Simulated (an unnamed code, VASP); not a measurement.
# Cross-check of SnO2 (Cassiterite) between VASP and the unnamed code

One calculation is typed for both programs; each brings its own data sets and cutoff. How far apart do they land?

Method: plane waves, with VASP 6.6.1 beside it; single point at PBEsol and zone-centre phonons at PBEsol with D3(BJ), in the unnamed code.

### Step 1. The starting structure

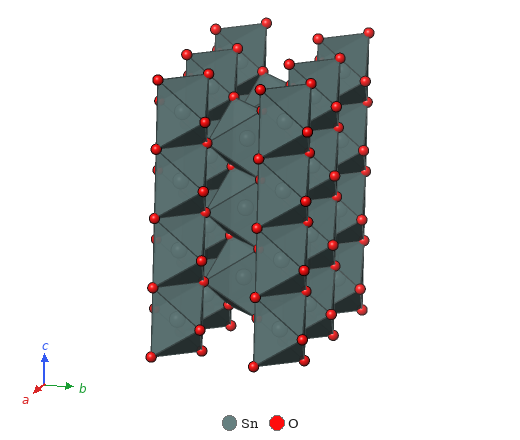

The starting structure, seen slightly off an axis (tin teal, oxygen red). 2×1×3 cells are drawn. Some periodic images of atoms are drawn too.

Coordinates:

```cif
data_structure
_symmetry_space_group_name_H-M 'P 1'
_symmetry_Int_Tables_number 1
_cell_length_a 4.7380
_cell_length_b 4.7380
_cell_length_c 3.1865
_cell_angle_alpha 90.000
_cell_angle_beta 90.000
_cell_angle_gamma 90.000
_cell_volume 71.53
loop_
_atom_site_label
_atom_site_type_symbol
_atom_site_fract_x
_atom_site_fract_y
_atom_site_fract_z
_atom_site_occupancy
Sn1 Sn 0.50000 0.50000 0.50000 1
Sn2 Sn 0.00000 0.00000 0.00000 1
O3 O 0.80710 0.19290 0.50000 1
O4 O 0.69290 0.69290 0.00000 1
O5 O 0.19290 0.80710 0.50000 1
O6 O 0.30710 0.30710 0.00000 1
```

### Step 2. VASP: single point, PBEsol

A single point gives forces, pressure and levels at one fixed geometry, so differences don't come from the geometry; what else differs is listed under the comparison.

Lines of VASP's logs that name or quote its potential files are left out.

Input file INCAR:

```
SYSTEM = SnO2
PREC = Accurate
ENCUT = 520
EDIFF = 1E-05
NELM = 100
ISMEAR = 0
SIGMA = 0.05
LREAL = .FALSE.
ALGO = Normal
GGA = PS
NBANDS = 32
LORBIT = 11
LWAVE = .FALSE.
LCHARG = .FALSE.
KPAR = 8
```

Input file POSCAR:

```
SnO2
1.0
    4.7380000000      0.0000000000      0.0000000000
    0.0000000000      4.7380000000      0.0000000000
    0.0000000000      0.0000000000      3.1865000000
Sn O
2 4
Direct
    0.5000000000      0.5000000000      0.5000000000
    0.0000000000      0.0000000000      0.0000000000
    0.8071000000      0.1929000000      0.5000000000
    0.6929000000      0.6929000000      0.0000000000
    0.1929000000      0.8071000000      0.5000000000
    0.3071000000      0.3071000000      0.0000000000
```

Input file KPOINTS:

```
Automatic mesh
0
Gamma
6 6 6
0 0 0
```

Potentials, in the order of the species: Sn_d and O (PBE family, release 64).

The run is started by

```console
$ mpirun -np 8 vasp_std
```

Numbers of over 12 decimals in the logs are rounded to 6 here.

The program printed:

```text
[banner, memory and clock lines left out]
running    8 mpi-ranks, on    1 nodes
 distrk:  each k-point on    1 cores,    8 groups
 distr:  one band on    1 cores,    1 groups

 POSCAR found type information on POSCAR SnO
 POSCAR found :  2 types and       6 ions
|                                                                             |
|           W    W    AA    RRRRR   N    N  II  N    N   GGGG   !!!           |
|           W    W   A  A   R    R  NN   N  II  NN   N  G    G  !!!           |
|           W    W  A    A  R    R  N N  N  II  N N  N  G       !!!           |
|           W WW W  AAAAAA  RRRRR   N  N N  II  N  N N  G  GGG   !            |
|           WW  WW  A    A  R   R   N   NN  II  N   NN  G    G                |
|           W    W  A    A  R    R  N    N  II  N    N   GGGG   !!!           |
|                                                                             |
|     For optimal performance we recommend to set                             |
|       NCORE = 2 up to number-of-cores-per-socket                            |
|     NCORE specifies how many cores store one orbital (NPAR=cpu/NCORE).      |
|     This setting can greatly improve the performance of VASP for DFT.       |
|     The default, NCORE=1 might be grossly inefficient on modern             |
|     multi-core architectures or massively parallel machines. Do your        |
|     Unfortunately you need to use the default for GW and RPA                |
|     calculations (for HF NCORE is supported but not extensively tested      |
|     yet).                                                                   |
|                                                                             |

|                                                                             |
|               ----> ADVICE to this user running VASP <----                  |
|                                                                             |
|     You enforced a specific xc type in the INCAR file but a different       |
|     [... a line on the potential file left out ...]
|     I HOPE YOU KNOW WHAT YOU ARE DOING!                                     |
|                                                                             |

 LDA part: xc-table for (Slater+PW92), standard interpolation
 POSCAR, INCAR and KPOINTS ok, starting setup
 FFT: planning ... GRIDC
 FFT: planning ... GRID_SOFT
 FFT: planning ... GRID
 WAVECAR not read
 entering main loop
       N       E                     dE             d eps       ncg     rms          rms(c)
DAV:   1     0.627621791483E+03    0.62762E+03   -0.26251E+04  2824   0.255E+03
DAV:   2     0.493412879089E+02   -0.57828E+03   -0.55452E+03  2856   0.671E+02
DAV:   3    -0.407301941017E+02   -0.90071E+02   -0.88865E+02  2976   0.219E+02
DAV:   4    -0.450164974609E+02   -0.42863E+01   -0.42704E+01  3048   0.527E+01
DAV:   5    -0.451529865862E+02   -0.13649E+00   -0.13642E+00  3344   0.948E+00    0.151E+01
DAV:   6    -0.396154470787E+02    0.55375E+01   -0.19570E+01  4032   0.669E+01    0.598E+00
DAV:   7    -0.396860483191E+02   -0.70601E-01   -0.18981E+00  2944   0.789E+00    0.322E+00
DAV:   8    -0.396433435945E+02    0.42705E-01   -0.23711E-01  3656   0.479E+00    0.705E-01
DAV:   9    -0.396305489769E+02    0.12795E-01   -0.58771E-02  4096   0.376E+00    0.132E-01
DAV:  10    -0.396309520411E+02   -0.40306E-03   -0.41918E-03  3504   0.572E-01    0.445E-02
DAV:  11    -0.396310114240E+02   -0.59383E-04   -0.18603E-04  3848   0.120E-01    0.166E-02
DAV:  12    -0.396310139497E+02   -0.25258E-05   -0.14260E-05  2080   0.290E-02
   1 F= -.39631014E+02 E0= -.39631014E+02  d E =-.176463E-11
```

Hardware: 8 MPI ranks of Intel Xeon Platinum 8259CL at 2.50GHz (Skylake/Cascade Lake), shared host.

OUTCAR, selected parts (step 2):

```text
ion  position               nearest neighbor table
   1  0.500  0.500  0.500-   4 2.05   6 2.05   4 2.05   6 2.05   5 2.06   3 2.06   2 3.71   2 3.71
                             2 3.71   2 3.71   2 3.71   2 3.71   2 3.71   2 3.71
   2  0.000  0.000  0.000-   3 2.05   5 2.05   3 2.05   5 2.05   4 2.06   6 2.06   1 3.71   1 3.71
                             1 3.71   1 3.71   1 3.71   1 3.71   1 3.71   1 3.71
   3  0.807  0.193  0.500-   2 2.05   2 2.05   1 2.06
   4  0.693  0.693  0.000-   1 2.05   1 2.05   2 2.06
   5  0.193  0.807  0.500-   2 2.05   2 2.05   1 2.06
   6  0.307  0.307  0.000-   1 2.05   1 2.05   2 2.06

  LATTYP: Found a simple tetragonal cell.
 ALAT       =     4.7380000000
 C/A-ratio  =     0.6725411566

 Subroutine GETGRP returns: Found 16 space group operations
 (whereof  8 operations were pure point group operations)

The static configuration has the point symmetry D_2h.
 The point group associated with its full space group is D_4h.

 Found     40 irreducible k-points:

   k-points           NKPTS =     40   k-points in BZ     NKDIM =     40   number of bands    NBANDS=     32

   dimension x,y,z NGX =    36 NGY =   36 NGZ =   24
   dimension x,y,z NGXF=    72 NGYF=   72 NGZF=   48

   ENCUT  =  520.0 eV  38.22 Ry    6.18 a.u.   8.81  8.81  5.92*2*pi/ulx,y,z

   NELECT =      52.0000    total number of electrons

 k-points in reciprocal lattice and weights: Automatic mesh
   0.00000000  0.00000000  0.00000000       0.005
   0.16666667  0.00000000  0.00000000       0.019
   0.33333333  0.00000000  0.00000000       0.019
   0.50000000  0.00000000  0.00000000       0.009
   0.16666667  0.16666667  0.00000000       0.019
   0.33333333  0.16666667  0.00000000       0.037
   0.50000000  0.16666667  0.00000000       0.019
   0.33333333  0.33333333  0.00000000       0.019
   0.50000000  0.33333333  0.00000000       0.019
[...]
0.50000000  0.33333333  0.50000000       0.019
   0.50000000  0.50000000  0.50000000       0.005

 average (electrostatic) potential at core
       1 -99.1014       2 -99.1014       3 -67.8187       4 -67.8187       5 -67.8187
       6 -67.8187

 E-fermi :   6.2402

 k-point     1 :       0.0000    0.0000    0.0000
  band No.  band energies     occupation
    ...
     22       4.7676      2.00000
     23       4.7676      2.00000
     24       5.2278      2.00000
     25       5.2278      2.00000
     26       6.0274      2.00000
     27       7.1940      0.00000
     28      12.0429      0.00000
     29      12.1894      0.00000
     30      12.1894      0.00000
     31      16.2682      0.00000
    ...

 k-point     2 :       0.1667    0.0000    0.0000
  band No.  band energies     occupation
    ...
     22       4.6695      2.00000
     23       4.7742      2.00000
     24       4.7892      2.00000
     25       5.2464      2.00000
     26       5.8836      2.00000
     27       7.8950      0.00000
     28      11.8136      0.00000
     29      12.3030      0.00000
     30      12.4444      0.00000
     31      16.5410      0.00000
    ...

 k-point     3 :       0.3333    0.0000    0.0000
  band No.  band energies     occupation
    ...
     22       4.3587      2.00000
     23       4.7908      2.00000
     24       4.8112      2.00000
     25       5.2942      2.00000
     26       5.5713      2.00000
     27       9.1494      0.00000
     28      11.2994      0.00000
     29      12.6410      0.00000
     30      12.8116      0.00000
     31      16.8452      0.00000
    ...

  Total        2.0403867      2.0403867      3.0712621      0.0000000      0.0000000      0.0000000
  in kB       45.7002981     45.7002981     68.7897018      0.0000000      0.0000000      0.0000000
  external PRESSURE =      53.3967660 kB  Pullay stress =       0.0000000 kB

  energy-cutoff  :      520.00
  volume of cell :       71.53
      direct lattice vectors                 reciprocal lattice vectors
     4.738000000  0.000000000  0.000000000     0.211059519  0.000000000  0.000000000
     0.000000000  4.738000000  0.000000000     0.000000000  0.211059519  0.000000000
     0.000000000  0.000000000  3.186500000     0.000000000  0.000000000  0.313823945

 POSITION                                       TOTAL-FORCE (eV/Angst)
 -----------------------------------------------------------------------------------
      2.36900      2.36900      1.59325        -0.000000      0.000000      0.000000
      0.00000      0.00000      0.00000        -0.000000      0.000000      0.000000
      3.82404      0.91396      1.59325        -0.160325      0.160325     -0.000000
      3.28296      3.28296      0.00000         0.160325      0.160325     -0.000000
      0.91396      3.82404      1.59325         0.160325     -0.160325      0.000000
      1.45504      1.45504      0.00000        -0.160325     -0.160325      0.000000
 -----------------------------------------------------------------------------------
    total drift:                               -0.000000      0.000000      0.000000

  FREE ENERGIE OF THE ION-ELECTRON SYSTEM (eV)
  ---------------------------------------------------
  free  energy   TOTEN  =       -39.6310139497 eV

  energy  without entropy=      -39.6310139497  energy(sigma->0) =      -39.63101395

 total charge
# of ion       s       p       d       tot
------------------------------------------
    1        0.885   1.118  10.394  12.397
    2        0.885   1.118  10.394  12.397
    3        1.556   3.498   0.000   5.054
    4        1.556   3.498   0.000   5.054
    5        1.556   3.498   0.000   5.054
    6        1.556   3.498   0.000   5.054
--------------------------------------------------
tot          7.993  16.226  20.788  45.008

[... 3 further parts left out ...]
```

The run ends at a pressure of 5.34 GPa, with forces up to 0.23 eV/Å.

### Step 3. The unnamed code: single point, PBEsol

The unnamed code runs on its default PAW (the set named soft_2) files.

The same cell, functional, mesh and smearing now go to the unnamed code, which takes its cutoff from its data sets.

Input file input.yaml:

```yaml
crystal:
  lattice:
    - [4.738, 0.0, 0.0]
    - [0.0, 4.738, 0.0]
    - [0.0, 0.0, 3.1865]
  atoms:
    - { symbol: Sn, position: [0.5, 0.5, 0.5] }
    - { symbol: Sn, position: [0.0, 0.0, 0.0] }
    - { symbol: O, position: [0.8071, 0.1929, 0.5] }
    - { symbol: O, position: [0.6929, 0.6929, 0.0] }
    - { symbol: O, position: [0.1929, 0.8071, 0.5] }
    - { symbol: O, position: [0.3071, 0.3071, 0.0] }
hamiltonian:
  xc: pbesol
  pseudopotentials: { kind: paw }
kpoints:
  mp_grid: { grid: [6, 6, 6] }
scf:
  occupations: { method: gaussian, width: 0.05 }
  n_extra_bands: 5
output:
  forces: true
  stress: true
  eigenvalues: true
  write_density: true
  write_potential: true
  elf: true
  volumetric_format: npy
```

The run is started by

```console
$ dft run input.yaml --threads 4 --pin off --max-ram 9216MiB --backend cpu --events-out ev --progress --plain --runs-dir out
```

The program printed:

```text
scf.n_extra_bands = 5 over 26 filled bands (N_el = 52.0): the run solves 31 bands
Engine: dft, aarch64-unknown-linux-gnu
Pseudopotentials: kind: paw
Pseudopotential: Sn, paw, valence charge 14, recommended cutoff 420 eV (normal), Sn.paw
Pseudopotential: O, paw, valence charge 6, recommended cutoff 420 eV (normal), O.paw
Functional definition: PBEsol
  exchange = pbesol_x
  correlation = pbesol_c
Crystal: 6 atoms, lattice volume = 71.533 Å³
Basis set: ecut = 420 eV, 1411 PW (Γ), exchange–correlation on 64×64×48 points (8 copies of the dense FFT grid, shifted against one another)
Bands: 31, of which v1, the nominal top of the filled ones, is band 26 counted from 1 (25 counted from 0)
Symmetry: 16 space group operations
Space group: P42/mnm (ITA 136), of the structure as read, at distance tolerance 4.2e-5 Å
k-points: 40 of 216
Non-local potential: Sn, projectors of the file, l = 0: 2, l = 1: 2, l = 2: 2, l = 3: 2
Non-local potential: O, projectors of the file, l = 0: 2, l = 1: 2, l = 2: 1
PAW form: soft (Blöchl's): semilocal exchange-correlation on the pseudo side does not see the compensation charge
PAW frozen core: Sn, regenerated for the run's functional, and the local potential with it (the file was generated under x = pbe(κ = 0.804, μ = 0.219515), c = pbe(β = 0.066725))
PAW frozen core: O, regenerated for the run's functional, and the local potential with it (the file was generated under x = pbe(κ = 0.804, μ = 0.219515), c = pbe(β = 0.066725))
PAW one-centre angular grid: Sn, 590 points (default); XC on 64 Gauss nodes
PAW one-centre angular grid: O, 110 points (default); XC on 64 Gauss nodes
Initial density: superposition of atomic densities (neutral atoms: chi_scale 0, normalization atom), corrected by the library's trained network
Initial wavefunctions: pseudopotential atomic-orbital guess
Functional: x = pbesol(κ = 0.804, μ = 0.123457), c = pbesol(β = 0.046)
SCF iter   1: F=—  HF=-14143.083754 eV  |F-HF|=—  |Δ(HF+E_count)|=         —  Δρ=1.60e-2  dr2=1.45e-1  ethr=1.77e-3  ⟨swp⟩=6.1  Hψ=5464  notcnv=0
preconditioner: auto → Resta (q_TF=auto, 2.587 Å⁻¹)  ε∞=3.8  [insulator: Δε(μ)=1.045 eV  Ē_g=19.011 eV  σ=0.050 eV  W_gap=1.00  n_scr=18 (ndim 8)  ℏωp=31.7 eV  f_vac=0.027  D(μ)=0.00/eV (n_scr^D=0)  ε∞_Penn≈3.8]
SCF iter   2: F=—  HF=-14143.042758 eV  |F-HF|=—  |Δ(HF+E_count)|=   4.10e-2  Δρ=2.50e-3  dr2=2.17e-3  ethr=2.78e-4  ⟨swp⟩=2.0  Hψ=2110  notcnv=0  defer=40
SCF iter   3: F=—  HF=-14143.042657 eV  |F-HF|=—  |Δ(HF+E_count)|=   1.01e-4  Δρ=1.23e-3  dr2=6.04e-4  ethr=4.17e-6  ⟨swp⟩=2.0  Hψ=1851  notcnv=0  defer=40
SCF iter   4: F=—  HF=-14143.042704 eV  |F-HF|=—  |Δ(HF+E_count)|=   4.70e-5  Δρ=2.68e-4  dr2=5.40e-5  ethr=1.16e-6  ⟨swp⟩=2.0  Hψ=1801  notcnv=0  defer=40
SCF iter   5: F=—  HF=-14143.042651 eV  |F-HF|=—  |Δ(HF+E_count)|=   5.28e-5  Δρ=5.44e-5  dr2=1.70e-6  ethr=1.04e-7  ⟨swp⟩=2.0  Hψ=1641  notcnv=0  defer=40
SCF iter   6: F=-14143.042653 eV  HF=-14143.042653 eV  |F-HF|=6.08e-9  |Δ(HF+E_count)|=   1.68e-6  Δρ=7.11e-6  dr2=3.91e-8  ethr=1.92e-10  ⟨swp⟩=14.4  Hψ=10378  notcnv=0
SCF 1 converged in 6 iterations: F = -14143.042653 eV  dr2 = 3.91e-8
  greatest PAW one-centre occupation: 0.997 electrons in one spin orbital (limit 2), on the Sn atom at site 0 (counted from 0), in its partial waves of l = 2
SCF converged after 6 iterations
Free energy (F): -14143.042653 eV
Harris-Foulkes:  -14143.042653 eV  (|F-HF|=6.08e-9)
Internal energy: -14143.042653 eV  (E = F + TS)
E sigma→0 (E₀):  -14143.042653 eV
Fermi energy:    9.988506 eV
--- Per-component energies (eV) ---
  E_band       = -120.440608
  E_kinetic    = 1082.466970
  E_local      = -2858.521873  (includes V_loc(G=0)·N_el)
  E_nonlocal   = 139.462056
  E_hartree    = 1484.075876
  E_xc         = -1044.358377
  E_vxc        = -562.624341  (∫ρ·V_xc dr)
  E_paw        = -8764.036329  (= ΣΔE_a)
  E_vpaw       = -889.395152  (= ΣTr[D̂ρ^β])
  E_aug_tail   = 0.009971  (compensation charges beyond the density's cutoff)
  E_ewald      = -4182.851779
  E_core_change = 0.710831  (= ΣΔE_core)
  E_smearing   = -0.000000  (= −TS)
  E_closure    = 0.000000  (closes the sum)
  Σ components = -14143.042653   (vs F -14143.042653, Δ=0.00e0)
--- Forces (eV/Å), atoms counted from 1 ---
  atom   1  Sn    -0.00000000    -0.00000000    -0.00000000
  atom   2  Sn     0.00000000    -0.00000000     0.00000000
  atom   3  O     -0.14868594     0.14868594     0.00000000
  atom   4  O      0.14868594     0.14868594    -0.00000000
  atom   5  O      0.14868594    -0.14868594    -0.00000000
  atom   6  O     -0.14868594    -0.14868594     0.00000000
  max |Σ_I F_I| component: 8.33e-17 eV/Å
--- Stress (GPa, compression-positive) ---
        4.047256       0.000000       0.000000
        0.000000       4.047256       0.000000
        0.000000       0.000000       5.987774
  P = ⅓ Tr σ = 4.6941 GPa (46.941 kbar)
--- Band table (eV; the first three rows and the last of 40) ---
  k-point 0: bands = [... 22 lower, 8.1556, 8.6090, 8.6090, 9.3978, 10.5793, 15.4375, 15.5883, 15.5883, ... 1 higher]
  k-point 1: bands = [... 22 lower, 7.2174, 8.6313, 8.6313, 9.1629, 12.0901, 15.9583, 16.6856, 16.6856, ... 1 higher]
  k-point 2: bands = [... 22 lower, 6.9423, 8.3934, 8.3934, 8.5315, 14.1539, 16.2794, 18.0748, 18.6788, ... 1 higher]
  k-point 39: bands = [... 22 lower, 8.4109, 8.4109, 8.5529, 8.5529, 14.2209, 14.2209, 18.1038, 18.1038, ... 1 higher]
```

The job ended after 1.5 s (4 threads of Arm Neoverse V2, shared host; peak memory 0.39 GiB).

The run ends at a pressure of 4.69 GPa, with forces up to 0.21 eV/Å.

### Step 4. Side by side

Known differences besides the PAW data sets themselves: the cutoff is 420 eV in the unnamed code and 520 eV in VASP; the unnamed code makes its cores anew for this functional, VASP keeps those of its PBE data sets; VASP leaves aspherical gradient terms in its spheres out (LASPH is not set), the unnamed code keeps them. Total energies have different zeros and are not compared.

Both answers:

| quantity | unnamed code | VASP | difference |
| --- | --- | --- | --- |
| pressure (GPa) | 4.69 | 5.34 | -0.65 |
| gap on the k mesh (eV) | 1.182 | 1.167 | +0.015 |

Forces (eV/Å; atoms numbered as in POSCAR):

| atom | unnamed code x, y, z | VASP x, y, z |
| --- | --- | --- |
| Sn1 | 0.000, 0.000, 0.000 | 0.000, 0.000, 0.000 |
| Sn2 | 0.000, 0.000, 0.000 | 0.000, 0.000, 0.000 |
| O3 | -0.149, 0.149, 0.000 | -0.160, 0.160, 0.000 |
| O4 | 0.149, 0.149, 0.000 | 0.160, 0.160, 0.000 |
| O5 | 0.149, -0.149, 0.000 | 0.160, -0.160, 0.000 |
| O6 | -0.149, -0.149, 0.000 | -0.160, -0.160, 0.000 |

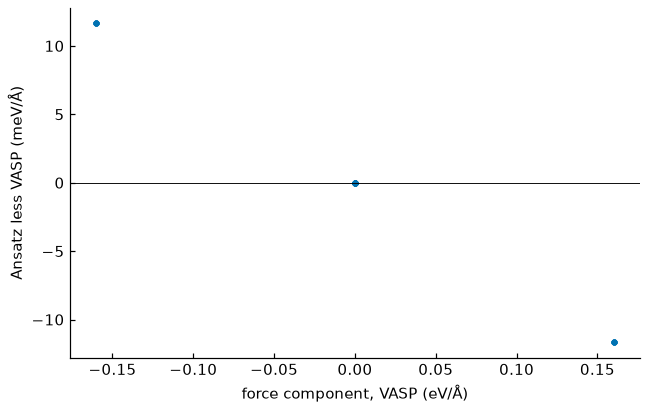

Difference of the force components against their size.

The forces differ by 7.8 meV/Å r.m.s., which is 7.3 % of the r.m.s. force of 0.11 eV/Å (both taken over all components). The unnamed code's pressure holds a Pulay correction of 0.90 GPa; VASP's holds none.

(Continued in part 2 of 2.)

[Lines on the potential files, build, host, timing and source positions are cut from VASP's logs without a mark.]

[Logs are printed without paths, hosts, clocks, repeated set-up lines and the standing remarks that a program may print on its own settings, such as how far it seeks lower states.]

[Hosts, paths, dates, database ids (printed as entryN), source tags and the programs' standing remarks are cut or masked in the printed files.]
